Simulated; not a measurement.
# Single-point calculation of Pt

The run: single-point calculation of Pt (1 atom in the cell). Method and program: DFT, LDA, plane waves, PAW, no spin polarisation.

The structure derives from an entry of the Crystallography Open Database. Some settings of this run were made unusual or wrong on purpose. Figures and captions count atoms from 1; the log counts them from 0 in places.

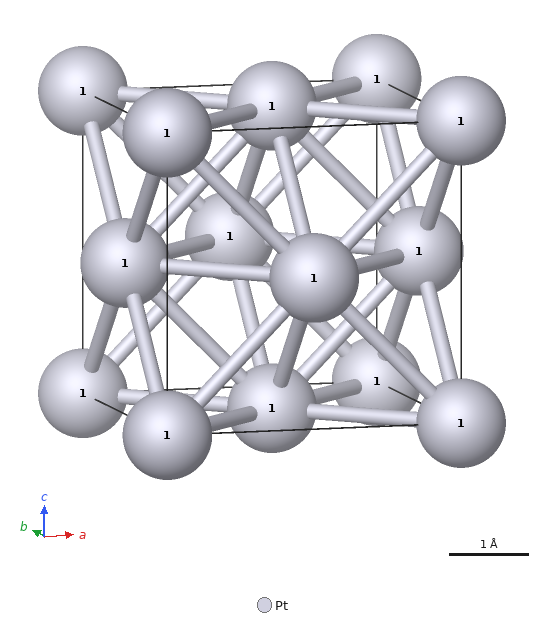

**Figure 1.** The input geometry (ball-and-stick view of the cell 4 times as large as that of the calculation, set on its symmetry axes, seen slightly off an axis; atoms are numbered from 1 in the order of the input).

What the run reported:

| quantity | value |
| --- | --- |
| outcome | converged |
| space group (tolerance 0.01 Å) | Fm-3m (225) |
| electrons treated | 18 |
| free energy | −12244.9890 eV |
| Fermi energy | 23.298 eV |
| pressure | −4.10 GPa |
| largest force (length of the vector) | under 0.001 eV/Å |
| hardware | 2 threads of Intel Xeon (Granite Rapids), 12 GiB of memory available, shared host |
| peak memory | 0.35 GiB |

Some settings of this run were drawn to be unusual or wrong. It converged; results that depend on the unusual settings are not reference values.

Input file:
```yaml
crystal:
  lattice:
    - [0.0, 1.956, 1.956]
    - [1.956, 0.0, 1.956]
    - [1.956, 1.956, 0.0]
  atoms:
    - { symbol: Pt, position: [0.0, 0.0, 0.0] }
hamiltonian:
  xc: lda
  pseudopotentials: { kind: paw }
basis:
  ecutwfc: 420
kpoints:
  mp_grid: { grid: [13, 13, 13] }
scf:
  occupations: { method: cold, width: 0.5 }
  lower_state_search: "off"
  max_iter: 80
output:
  forces: true
  stress: true
```

Launch command:
```bash
dft run input.yaml --threads 2 --pin off --max-ram 5120MiB --backend cpu --events-out ev --progress --plain --runs-dir out
```

Output:
```
Engine: dft, x86_64-unknown-linux-gnu
Pseudopotentials: kind: paw
Pseudopotential: Pt, paw, valence charge 18, recommended cutoff 420 eV (normal), Pt.paw
Functional definition: SPW92
  exchange = slater_x
  correlation = pw_c
Crystal: 1 atoms, lattice volume = 14.967 Å³
Basis set: ecut = 420 eV, 283 PW (Γ)
Bands: 13, of which v1, the nominal top of the filled ones, is band 9 counted from 1 (8 counted from 0)
Symmetry: 48 space group operations
Space group: Fm-3m (ITA 225), of the structure as read, at distance tolerance 2.5e-5 Å
k-points: 84 of 2197
Non-local potential: Pt, projectors of the file, l = 0: 3, l = 1: 2, l = 2: 2, l = 3: 1
PAW form: soft (Blöchl's): semilocal exchange-correlation on the pseudo side does not see the compensation charge
PAW frozen core: Pt, regenerated for the run's functional, and the local potential with it (the file was generated under x = pbe(κ = 0.804, μ = 0.2195149727645171), c = pbe(β = 0.06672455060314922))
PAW one-centre angular grid: Pt, 590 points (default); XC on 64 Gauss nodes
Initial density: superposition of atomic densities (neutral atoms: chi_scale 0, normalization atom), corrected by the library's trained network
Initial wavefunctions: pseudopotential atomic-orbital guess
Functional: x = slater, c = lda
SCF iter   1: F=—  HF=-12244.990136 eV  |F-HF|=—  |Δ(HF+E_count)|=         —  Δρ=7.14e-3  dr2=3.63e-3  ethr=1.77e-3  ⟨swp⟩=5.0  Hψ=5246  notcnv=0
preconditioner: auto → none  [metal: Δε(μ)=0.008 eV  Ē_g=14.353 eV  σ=0.500 eV  W_gap=0.01  n_scr=8 (ndim 8)  ℏωp=30.4 eV  f_vac=0.000  D(μ)=1.65/eV (n_scr^D=14)  sad-step TF]
SCF iter   2: F=—  HF=-12244.989160 eV  |F-HF|=—  |Δ(HF+E_count)|=   9.76e-4  S|Δr|=    0.00e0  Δρ=3.61e-3  dr2=7.65e-4  ethr=2.02e-5  ⟨swp⟩=2.2  Hψ=2107  notcnv=0
SCF iter   3: F=—  HF=-12244.988963 eV  |F-HF|=—  |Δ(HF+E_count)|=   1.97e-4  S|Δr|=    0.00e0  Δρ=2.46e-4  dr2=1.85e-6  ethr=4.25e-6  ⟨swp⟩=2.2  Hψ=1456  notcnv=0
SCF iter   4: F=—  HF=-12244.988972 eV  |F-HF|=—  |Δ(HF+E_count)|=   8.63e-6  S|Δr|=    0.00e0  Δρ=4.48e-5  dr2=5.47e-8  ethr=5.56e-10  ⟨swp⟩=4.5  Hψ=3870  notcnv=0
SCF iter   5: F=-12244.988972 eV  HF=-12244.988972 eV  |F-HF|=7.00e-10  |Δ(HF+E_count)|=   1.28e-7  S|Δr|=    0.00e0  Δρ=3.55e-6  dr2=1.14e-9  ethr=3.04e-10  ⟨swp⟩=2.1  Hψ=4012  notcnv=0
SCF 1 converged in 5 iterations: F = -12244.988972 eV  dr2 = 1.14e-9
  greatest PAW one-centre occupation: 1.000 electrons in one spin orbital (limit 2), on the Pt atom at site 0 (counted from 0), in its partial waves of l = 0
```

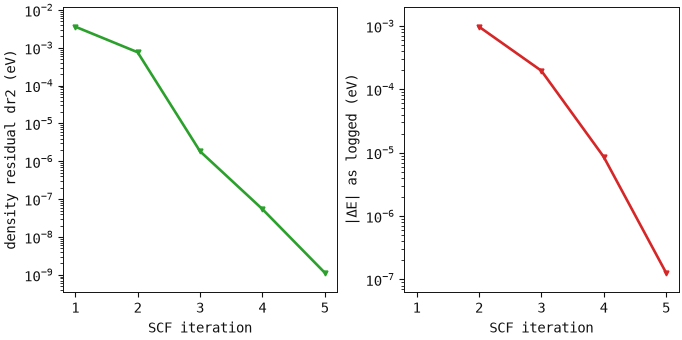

**Figure 2.** Convergence of the self-consistent field: density residual dr2 and size of the energy change against the SCF iteration. The residual falls at every step.

```
SCF converged after 5 iterations
Stability not checked: this state was not tested for a lower state beside it, because cold or Methfessel-Paxton smearing, or corrected tetrahedra, fill the levels in a way that the test cannot read (fill_not_monotonic; see scf.lower_state_search)
Free energy (F): -12244.988972 eV
Harris-Foulkes:  -12244.988972 eV  (|F-HF|=7.00e-10)
Internal energy: -12244.968762 eV  (E = F + TS)
E sigma→0 (E₀):  -12244.982235 eV
Entropy (-TS):   -0.020210 eV (-20.210 meV/atom)
Fermi energy:    23.297515 eV
--- Per-component energies (eV) ---
  E_band       = -131.982241
  E_kinetic    = 638.658370
  E_local      = -1457.765207  (includes V_loc(G=0)·N_el)
  E_nonlocal   = 206.814372
  E_hartree    = 539.084580
  E_xc         = -260.652642
  E_vxc        = -303.083638  (∫ρ·V_xc dr)
  E_paw        = -9177.599123  (= ΣΔE_a)
  E_vpaw       = -294.774036  (= ΣTr[D̂ρ^β])
  E_aug_tail   = 0.000159  (compensation charges beyond the density's cutoff)
  E_ewald      = -2733.973141
  E_core_change = 0.463869  (= ΣΔE_core)
  E_smearing   = -0.020210  (= −TS)
  E_closure    = 0.000000  (closes the sum)
  Σ components = -12244.988972   (vs F -12244.988972, Δ=0.00e0)
--- Forces (eV/Å), atoms counted from 1 ---
  atom   1  Pt     0.00000000    -0.00000000    -0.00000000
  max |Σ_I F_I| component: 2.05e-32 eV/Å
--- Stress (GPa, compression-positive) ---
       -4.104832       0.000000      -0.000000
        0.000000      -4.104832       0.000000
        0.000000       0.000000      -4.104832
  P = ⅓ Tr σ = -4.1048 GPa (-41.048 kbar)
```

Time and hardware: the run behind this took 0.38 s of wall time on 2 threads of Intel Xeon 6975P-C (Granite Rapids). The machine was shared, so the time is rough. The program was a development build.
